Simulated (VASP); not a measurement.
# TaS2: structure and properties in VASP

How well does PBEsol reproduce what experiment finds for TaS2? The cell is relaxed first, and properties follow on it. The steps: relaxing cell and atoms (PBEsol), single point with fields (PBEsol), bands along the symmetry lines (PBEsol), density of states (PBEsol), vibrations at Γ (PBEsol), optical spectrum (PBEsol), bands along the symmetry lines (PBEsol + SOC), bands along the symmetry lines (HSE06), bands along the symmetry lines (TB-mBJ) and bands along the symmetry lines (PBEsol), changed input. The start is a cell from a database of measured crystal structures.

Main program and level: VASP 6.6.1; PBEsol; plane waves and PAW (Ta_pv, S), in the first sound run; inputs show where later runs differ.

Experimental background.

“Anisotropic, Intermediate Coupling Superconductivity in Cu0.03TaS2” (2008, arxiv:0811.3466) quotes from earlier work for TaS2, 2H (undoped host): lattice constant c (c of pristine TaS2) 1.208 nm [passing remark in the calculation section; source and temperature of the XRD data not …].

“Multiphonon interactions and collective excitations in charge density wave of transition metal dichalcogenides” (2023, arxiv:2311.02371) reports for TaS2, 2H, by Raman spectroscopy (single crystal grown by iodine vapor transport, 300 K): Raman mode (E2g^2 interlayer mode) about 26 cm⁻¹; Raman mode (E2g^1 in-plane mode) about 290 cm⁻¹; Raman mode (A1g out-of-plane mode) about 404 cm⁻¹.

## Step 1: Starting point

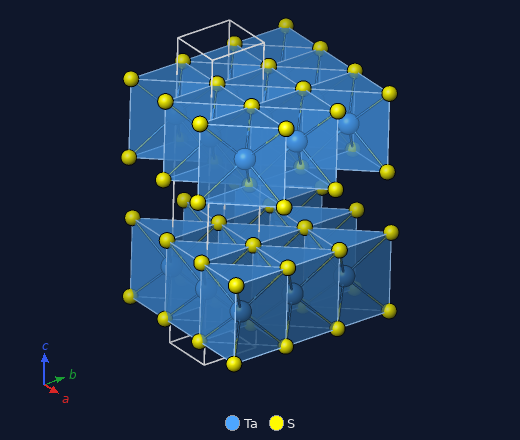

The cell as given, slightly off an axis (tantalum blue, sulfur yellow). 2×2×1 cells are drawn. Some periodic images of atoms are drawn too.

## Step 2: Relaxing cell and atoms (PBEsol)

The start need not lie at this functional's minimum. ISIF = 3 frees volume, shape and positions, and EDIFFG sets the threshold on forces and stress at which the search stops. PBEsol restores the gradient expansion of exchange and is tuned for the cells of solids.

Contents of INCAR:

```
SYSTEM = TaS2
PREC = Accurate
ENCUT = 400
EDIFF = 1E-06
NELM = 100
ISMEAR = 0
SIGMA = 0.05
LREAL = .FALSE.
ALGO = Normal
GGA = PS
NBANDS = 29
LASPH = .TRUE.
LORBIT = 11
LWAVE = .FALSE.
LCHARG = .FALSE.
KPAR = 4
IBRION = 2
NSW = 60
ISIF = 3
EDIFFG = -0.01
```

Contents of POSCAR:

```
TaS2
1.0
    3.3140000000      0.0000000000      0.0000000000
   -1.6570000000      2.8700081881      0.0000000000
    0.0000000000      0.0000000000     12.0970000000
Ta S
2 4
Direct
    0.0000000000      0.0000000000      0.2500000000
    0.0000000000      0.0000000000      0.7500000000
    0.3333333333      0.6666666667      0.1212000000
    0.6666666667      0.3333333333      0.6212000000
    0.3333333333      0.6666666667      0.3788000000
    0.6666666667      0.3333333333      0.8788000000
```

Contents of KPOINTS:

```
Automatic mesh
0
Gamma
7 7 2
0 0 0
```

Potentials, in the order of the species: Ta_pv and S (PBE family, release 64).

Run with:

```bash
$ mpirun -np 4 vasp_std
```

What it wrote:

```text
[banner, memory and clock lines left out]
running    4 mpi-ranks, on    1 nodes
 distrk:  each k-point on    1 cores,    4 groups
 distr:  one band on    1 cores,    1 groups

 POSCAR found type information on POSCAR TaS
 POSCAR found :  2 types and       6 ions
|                                                                             |
|               ----> ADVICE to this user running VASP <----                  |
|                                                                             |
|     You enforced a specific xc type in the INCAR file but a different       |
|     [... a line on the potential file left out ...]
|     I HOPE YOU KNOW WHAT YOU ARE DOING!                                     |
|                                                                             |

 LDA part: xc-table for (Slater+PW92), standard interpolation
 POSCAR, INCAR and KPOINTS ok, starting setup
 FFT: planning ... GRIDC
 FFT: planning ... GRID_SOFT
 FFT: planning ... GRID
 WAVECAR not read
 entering main loop
       N       E                     dE             d eps       ncg     rms          rms(c)
DAV:   1     0.305707610995E+03    0.30571E+03   -0.20681E+04   992   0.122E+03
DAV:   2    -0.341176661782E+02   -0.33983E+03   -0.33044E+03  1175   0.321E+02
DAV:   3    -0.517220584484E+02   -0.17604E+02   -0.17364E+02  1140   0.695E+01
DAV:   4    -0.521366854061E+02   -0.41463E+00   -0.41273E+00  1208   0.109E+01
DAV:   5    -0.521457996628E+02   -0.91143E-02   -0.91062E-02  1160   0.163E+00    0.280E+01
DAV:   6    -0.495547879356E+02    0.25910E+01   -0.10519E+01  1116   0.171E+01    0.147E+01
DAV:   7    -0.493222002578E+02    0.23259E+00   -0.19740E+00  1145   0.658E+00    0.417E+00
DAV:   8    -0.492892881782E+02    0.32912E-01   -0.30337E-01  1160   0.303E+00    0.139E+00
DAV:   9    -0.492860387295E+02    0.32494E-02   -0.21050E-02  1180   0.747E-01    0.762E-01
DAV:  10    -0.492840914124E+02    0.19473E-02   -0.18205E-02  1194   0.730E-01    0.195E-01
DAV:  11    -0.492839479710E+02    0.14344E-03   -0.28892E-03  1137   0.280E-01    0.797E-02
DAV:  12    -0.492839391364E+02    0.88347E-05   -0.15684E-04  1137   0.830E-02    0.238E-02
DAV:  13    -0.492839503525E+02   -0.11216E-04   -0.15212E-05  1121   0.241E-02    0.235E-02
DAV:  14    -0.492839507107E+02   -0.35822E-06   -0.19607E-06   867   0.634E-03
   1 F= -.49283951E+02 E0= -.49281616E+02  d E =-.492840E+02
 curvature:   0.00 expect dE= 0.000E+00 dE for cont linesearch  0.000E+00
 trial: gam= 0.00000 g(F)=  0.219E-02 g(S)=  0.274E-01 ort = 0.000E+00 (trialstep = 0.100E+01)
 search vector abs. value=  0.296E-01
 bond charge predicted
       N       E                     dE             d eps       ncg     rms          rms(c)
DAV:   1    -0.493815356007E+02   -0.97585E-01   -0.38064E+00   948   0.148E+01    0.350E+00
DAV:   2    -0.493022011965E+02    0.79334E-01   -0.17497E-01   953   0.279E+00    0.133E+00
DAV:   3    -0.492771648435E+02    0.25036E-01   -0.58363E-02  1038   0.146E+00    0.352E-01
DAV:   4    -0.492766041871E+02    0.56066E-03   -0.39172E-03  1218   0.379E-01    0.170E-01
DAV:   5    -0.492765100745E+02    0.94113E-04   -0.64741E-04  1164   0.127E-01    0.125E-01
DAV:   6    -0.492765168515E+02   -0.67770E-05   -0.19126E-04  1089   0.891E-02    0.344E-02
DAV:   7    -0.492765193190E+02   -0.24675E-05   -0.26009E-05  1212   0.280E-02    0.133E-02
DAV:   8    -0.492765183908E+02    0.92818E-06   -0.11143E-06   716   0.772E-03
   2 F= -.49276518E+02 E0= -.49274081E+02  d E =0.743232E-02
[... from here on, the cycles between the ionic steps are left out ...]
   3 F= -.49289982E+02 E0= -.49287613E+02  d E =-.603148E-02
   4 F= -.49291061E+02 E0= -.49288539E+02  d E =-.107907E-02
   5 F= -.49291107E+02 E0= -.49288616E+02  d E =-.112478E-02
   6 F= -.49291107E+02 E0= -.49288618E+02  d E =-.112439E-02
   7 F= -.49291204E+02 E0= -.49288729E+02  d E =-.973613E-04
   8 F= -.49291460E+02 E0= -.49289025E+02  d E =-.353835E-03
   9 F= -.49291830E+02 E0= -.49289475E+02  d E =-.723495E-03
  10 F= -.49292026E+02 E0= -.49289842E+02  d E =-.919797E-03
 curvature:  -7.63 expect dE=-0.237E-02 dE for cont linesearch -0.129E-04
 trial: gam= 2.93890 g(F)=  0.790E-04 g(S)=  0.232E-03 ort =-0.141E-04 (trialstep = 0.417E+00)
 search vector abs. value=  0.125E-02
 bond charge predicted
       N       E                     dE             d eps       ncg     rms          rms(c)
DAV:   1    -0.492927302695E+02   -0.70411E-03   -0.25881E-02   963   0.111E+00    0.181E-01
DAV:   2    -0.492921967035E+02    0.53357E-03   -0.18067E-03   971   0.286E-01    0.104E-01
DAV:   3    -0.492920943887E+02    0.10231E-03   -0.18944E-04  1094   0.762E-02    0.322E-02
DAV:   4    -0.492920656893E+02    0.28699E-04   -0.63086E-05  1100   0.408E-02    0.167E-02
DAV:   5    -0.492920625726E+02    0.31167E-05   -0.50615E-06  1123   0.143E-02    0.103E-02
DAV:   6    -0.492920606095E+02    0.19631E-05   -0.17063E-06   665   0.761E-03    0.183E-03
DAV:   7    -0.492920605574E+02    0.52098E-07   -0.38570E-07   529   0.363E-03
  11 F= -.49292061E+02 E0= -.49289889E+02  d E =-.341756E-04
 trial-energy change:   -0.000034  1 .order   -0.000036   -0.000113    0.000040
 step:   0.3083(harm=  0.3083)  dis= 0.00057  next Energy=   -49.292068 (dE=-0.416E-04)
 reached required accuracy - stopping structural energy minimisation
```

It took 1.9 min on 4 MPI ranks of Intel Xeon Platinum 8488C (Sapphire Rapids), shared host; peak memory 0.87 GiB.

Lines that name or quote the potential files are left out of all logs, and their timing lines are given in words.

Parts of OUTCAR (step 2):

```text
ion  position               nearest neighbor table
   1  0.000  0.000  0.250-   3 2.47   5 2.47   3 2.47   5 2.47   3 2.47   5 2.47
   2  0.000  0.000  0.750-   4 2.47   6 2.47   4 2.47   6 2.47   4 2.47   6 2.47
   3  0.333  0.667  0.121-   1 2.47   1 2.47   1 2.47
   4  0.667  0.333  0.621-   2 2.47   2 2.47   2 2.47
   5  0.333  0.667  0.379-   1 2.47   1 2.47   1 2.47
   6  0.667  0.333  0.879-   2 2.47   2 2.47   2 2.47

  LATTYP: Found a hexagonal cell.
 ALAT       =     3.3140000000
 C/A-ratio  =     3.6502715751

 Subroutine GETGRP returns: Found 24 space group operations
 (whereof 12 operations were pure point group operations)

The static configuration has the point symmetry D_3d.
 The point group associated with its full space group is D_6h.

 Found     16 irreducible k-points:

   k-points           NKPTS =     16   k-points in BZ     NKDIM =     16   number of bands    NBANDS=     29

   dimension x,y,z NGX =    24 NGY =   24 NGZ =   80
   dimension x,y,z NGXF=    48 NGYF=   48 NGZF=  160

   ENCUT  =  400.0 eV  29.40 Ry    5.42 a.u.   5.40  5.40 19.73*2*pi/ulx,y,z

   NELECT =      46.0000    total number of electrons

 k-points in reciprocal lattice and weights: Automatic mesh
   0.00000000  0.00000000  0.00000000       0.010
   0.14285714  0.00000000  0.00000000       0.061
   0.28571429  0.00000000  0.00000000       0.061
   0.42857143 -0.00000000  0.00000000       0.061
   0.14285714  0.14285714  0.00000000       0.061
   0.28571429  0.14285714  0.00000000       0.122
   0.42857143  0.14285714  0.00000000       0.061
   0.28571429  0.28571429  0.00000000       0.061
   0.00000000  0.00000000  0.50000000       0.010
[...]
0.42857143  0.14285714  0.50000000       0.061
   0.28571429  0.28571429  0.50000000       0.061

 average (electrostatic) potential at core
       1 -37.8033       2 -37.8033       3 -86.4680       4 -86.4680       5 -86.4680
       6 -86.4680

 E-fermi :   4.6086

 k-point     1 :       0.0000    0.0000    0.0000
  band No.  band energies     occupation
    ...
     18       3.3652      2.00000
     19       3.3652      2.00000
     20       3.3950      2.00000
     21       3.3950      2.00000
     22       4.3143      2.00000
     23       5.1846      0.00000
     24       6.2764      0.00000
     25       7.8882      0.00000
     26       7.8882      0.00000
     27       8.0257      0.00000
    ...

 k-point     2 :       0.1429    0.0000    0.0000
  band No.  band energies     occupation
    ...
     18       2.5615      2.00000
     19       2.9061      2.00000
     20       2.9836      2.00000
     21       3.2433      2.00000
     22       4.3068      2.00000
     23       5.0459      0.00000
     24       5.5613      0.00000
     25       7.4916      0.00000
     26       7.8060      0.00000
     27       7.9096      0.00000
    ...

 k-point     3 :       0.2857    0.0000    0.0000
  band No.  band energies     occupation
    ...
     20       2.9588      2.00000
     21       3.0834      2.00000
     22       3.9174      2.00000
     23       4.2594      2.00000
     24       4.5365      1.95866
     25       7.4526      0.00000
     26       7.7677      0.00000
     27       7.9816      0.00000
     28       8.3447      0.00000
     29       8.5455      0.00000

  Total       -0.0141844     -0.0141844     -0.0311751     -0.0000000     -0.0000000      0.0000000
  in kB       -0.1971387     -0.1971387     -0.4332786     -0.0000000     -0.0000000      0.0000000
  external PRESSURE =      -0.2758520 kB  Pullay stress =       0.0000000 kB

  energy-cutoff  :      400.00
  volume of cell :      115.28
      direct lattice vectors                 reciprocal lattice vectors
     3.295788586 -0.000000000 -0.000000000     0.303417520  0.175178187 -0.000000000
    -1.647894293  2.854236641  0.000000000     0.000000000  0.350356374 -0.000000000
     0.000000000  0.000000000 12.254658414     0.000000000 -0.000000000  0.081601622

 POSITION                                       TOTAL-FORCE (eV/Angst)
 -----------------------------------------------------------------------------------
      0.00000      0.00000      3.06366        -0.000000      0.000000     -0.000000
      3.29579     -0.00000      9.19099        -0.000000     -0.000000     -0.000000
     -0.00000      1.90282      1.50498         0.000000     -0.000000      0.000739
      1.64789      0.95141      7.63230        -0.000000     -0.000000      0.000739
     -0.00000      1.90282      4.62235         0.000000      0.000000     -0.000739
      1.64789      0.95141     10.74968        -0.000000     -0.000000     -0.000739
 -----------------------------------------------------------------------------------
    total drift:                               -0.000000      0.000000      0.000000

  FREE ENERGIE OF THE ION-ELECTRON SYSTEM (eV)
  ---------------------------------------------------
  free  energy   TOTEN  =       -49.2920605574 eV

  energy  without entropy=      -49.2877174906  energy(sigma->0) =      -49.28988902

 reached required accuracy - stopping structural energy minimisation

 total charge
# of ion       s       p       d       tot
------------------------------------------
    1        0.302   6.223   2.337   8.862
    2        0.302   6.223   2.337   8.862
    3        1.347   2.364   0.000   3.711
    4        1.347   2.364   0.000   3.711
    5        1.347   2.364   0.000   3.711
    6        1.347   2.364   0.000   3.711
--------------------------------------------------
tot          5.990  21.902   4.675  32.567

[... 3 further parts left out ...]
```

The k-mesh is coarse for a metal. The bonds form layers, held to each other by dispersion, which PBEsol lacks, so the spacing between them is unreliable. The PAW data sets were made with PBE, which is usual practice but a small mismatch for other functionals. The run keeps the 24 symmetry operations of its start, so it cannot find a distortion of lower symmetry.

Relaxation path:

```
step  energy less that of the first step (eV)  largest force (eV/Å)  pressure (GPa)  volume (Å³)
   1                                   0.0000                0.1066           -1.39       115.06
   2                                   0.0074                0.2900            2.45       112.32
   3                                  -0.0060                0.0491            0.11       113.95
   4                                  -0.0071                0.0369            0.02       113.89
   5                                  -0.0072                0.0227            0.03       113.90
   6                                  -0.0072                0.0212            0.03       113.90
   7                                  -0.0073                0.0196            0.04       113.96
   8                                  -0.0075                0.0139            0.05       114.12
   9                                  -0.0079                0.0026            0.08       114.44
  10                                  -0.0081                0.0202            0.14       115.09
  11                                  -0.0081                0.0007           -0.03       115.28
```

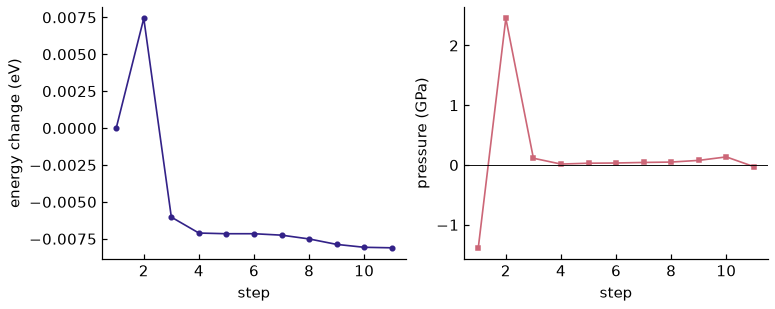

Energy and pressure along the relaxation.

```
conventional cell, symmetrised  before   after  change
                         a (Å)   3.314   3.296  -0.5 %
                         b (Å)   3.314   3.296  -0.5 %
                         c (Å)  12.097  12.255  +1.3 %
              volume (Å³/atom)   19.18   19.21  +0.2 %
```

The atoms that moved most (Å, as changes of fractional coordinates times the final cell):

```
atom     dx     dy      dz  length
  S4  0.000  0.000   0.020   0.020
  S6  0.000  0.000  -0.020   0.020
  S5  0.000  0.000  -0.020   0.020
  S3  0.000  0.000   0.020   0.020
```

The relaxed structure:

```cif
data_structure
_symmetry_space_group_name_H-M 'P 1'
_symmetry_Int_Tables_number 1
_cell_length_a 3.2958
_cell_length_b 3.2958
_cell_length_c 12.2547
_cell_angle_alpha 90.000
_cell_angle_beta 90.000
_cell_angle_gamma 120.000
_cell_volume 115.28
loop_
_atom_site_label
_atom_site_type_symbol
_atom_site_fract_x
_atom_site_fract_y
_atom_site_fract_z
_atom_site_occupancy
Ta1 Ta 0.00000 0.00000 0.25000 1
Ta2 Ta 0.00000 0.00000 0.75000 1
S3 S 0.33333 0.66667 0.12281 1
S4 S 0.66667 0.33333 0.62281 1
S5 S 0.33333 0.66667 0.37719 1
S6 S 0.66667 0.33333 0.87719 1
```

This step gave:

| Property | Result |
| --- | --- |
| electrons | 46 |
| bands | 29 |
| irreducible k-points | 16 |
| symmetry operations | 24 |
| free energy (TOTEN) | -49.29 eV |
| energy at zero smearing | -49.29 eV |
| Fermi energy | 4.609 eV |
| pressure | -0.02759 GPa |
| metallic | yes |
| SCF cycles over all ionic steps | 81 |

It ends with a largest force of 0.001 eV/Å and a pressure of -0.03 GPa. The volume lies +0.2 % from that of the database's start.

(Part 1 of 7 ends here.)

[Lines on the potential files, build, host, timing and source positions are cut from VASP's logs without a mark.]

[Logs are printed without paths, hosts, clocks, repeated set-up lines and the standing remarks that a program may print on its own settings, such as how far it seeks lower states.]

[Hosts, paths, dates, database ids (printed as entryN), source tags and the programs' standing remarks are cut or masked in the printed files.]

[A measured line is paired with the nearest computed mode of its activity, which favours agreement.]

[In band tables of VASP the shares of atoms and orbitals are scaled to a sum of 1 inside the atoms' spheres.]
